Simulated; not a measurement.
# Ba: vibrational heat capacity

Barium (Ba, space group Im3̄m, No. 229), a = 5.019 Å. The phonons behind the curve were computed with PBE by linear response on a 4 × 4 × 4 mesh of wavevectors, at the computed lattice constants.

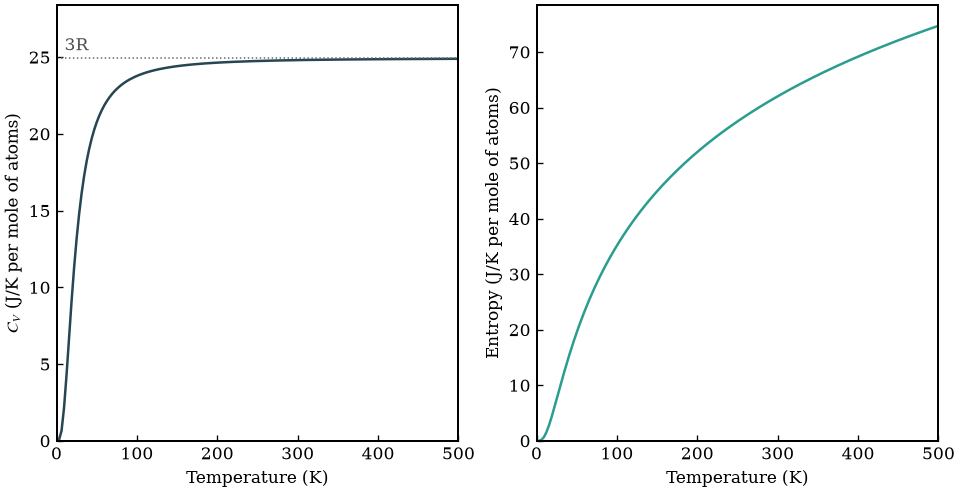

At 300 K the heat capacity is 24.8 J/K per mole of atoms, 99 % of the classical 3R = 24.9. Half of 3R is reached at 24 K and 90 % at 67 K. The highest phonon frequency is 75 cm⁻¹, which corresponds to 108 K: far below that temperature the stiffest modes are hardly excited. The vibrational entropy at 300 K is 62.0 J/K per mole of atoms. The calculation is harmonic and at constant volume, so a measured heat capacity at constant pressure lies somewhat higher at high temperature.

The run (DFPT phonons, PBE, Ba, 1 atom, k-mesh 12×12×12, cutoff 770 eV, q-mesh 4×4×4) took 2.4 min on 4 threads of Arm Neoverse V1, shared host.
